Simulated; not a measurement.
# Exchange couplings of EuO

EuO, cubic, space group Fm3̄m (No. 225); a = 5.144 Å. The couplings belong to the ferromagnetic state, computed with PBEsol+U (a plane-wave cutoff of 420 eV and 10 × 10 × 10 k-points), with U = 6 eV on Eu f; the moments are 6.75 μB on Eu, counted near the atoms alone. They come from small turns of the moments, whose directions were held while everything else could respond. Energies follow E = −Σ J(ij) e(i)·e(j) over all i ≠ j (each pair enters twice) with unit vectors e; J > 0 favours parallel moments.

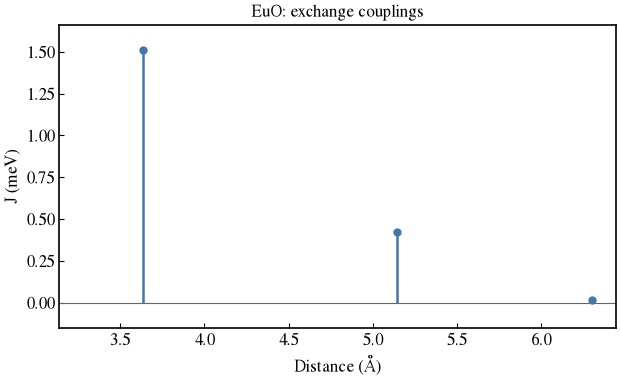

Pairs Eu–Eu at 3.64 Å (12 neighbours) have the strongest coupling: 1.51 meV, which favours parallel moments. The next strongest, 0.42 meV at 5.14 Å, also favours parallel moments. No pair farther apart than 5.14 Å has more than a tenth of the largest coupling. As a check, the couplings were set against total energies of other collinear orders: the costlier of the two lies 24.7 meV a magnetic atom above this state in self-consistent runs, and 25.3 meV by the couplings. The measured Curie temperature is about 69 K (arXiv:1611.07465).

What the underlying runs cost (PBEsol+U, spin-polarised, EuO, cutoff 420 eV), all on 4 threads of Intel Xeon 6975P-C (Granite Rapids), shared host:

| run | atoms | k-mesh | wall time |
| --- | --- | --- | --- |
| SCF | 4 | 10×5×10 | 2.8 s |
| SCF | 4 | 10×10×5 | 2.3 s |
| SCF, exchange couplings and bands, from a saved state | 2 | 10×10×10 | 23 s |

Each time is that of one step. Some steps read the files of earlier runs, which need not all be listed here.
